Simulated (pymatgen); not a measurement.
# NiBi: X-ray and neutron lines compared

NiBi, hexagonal, space group P6₃/mmc (No. 194); a = 4.118 Å and c = 5.244 Å (computed by DFT). Both patterns were computed from this one structure by kinematic theory, for Cu Kα₁ radiation (1.5406 Å) and neutrons of 1 Å (nuclear scattering alone). The axis d doesn’t depend on the wavelength, so lines of the same planes stand at the same place.

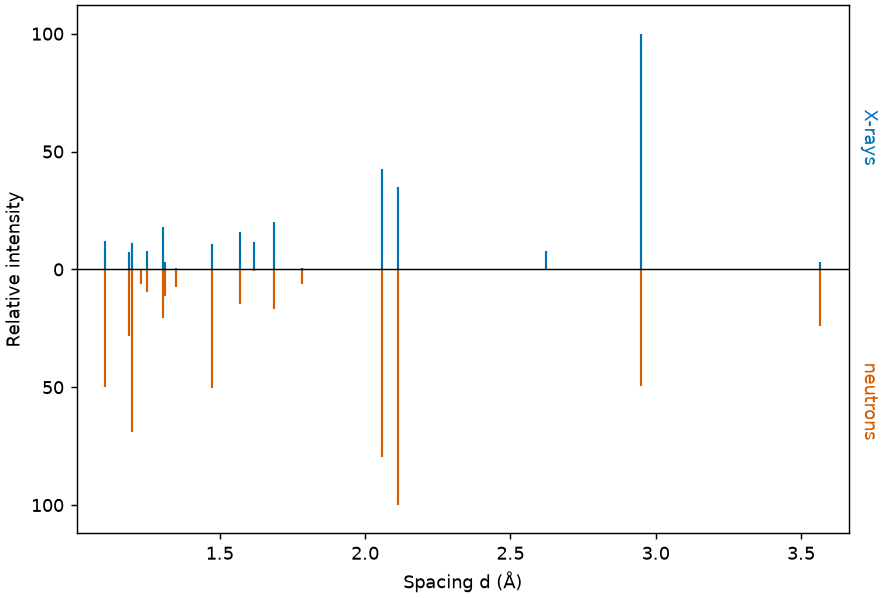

In the range that both cover, (101) (d = 2.949 Å) is the strongest line with X-rays and (102) (d = 2.112 Å) with neutrons. (102) goes from 35 % with X-rays to 100 % with neutrons. (101) goes from 100 % with X-rays to 49 % with neutrons. X-rays scatter from electrons, so Bi with 83 of them outweighs Ni with 28, and the atoms' scattering falls off towards small d. Neutrons scatter from nuclei, without such a fall-off, and with scattering lengths that have nothing to do with the number of electrons: 8.5 fm for Bi and 10.3 fm for Ni. Both patterns are scaled to their strongest line in the range shown; lines under about 0.5 % are missing.

Run times and hardware (pymatgen, NiBi), all on 1 thread of Arm Neoverse V1, shared host:

| run | wall time |
| --- | --- |
| X-ray powder pattern | 1.5 s |
| neutron powder pattern | 1.5 s |
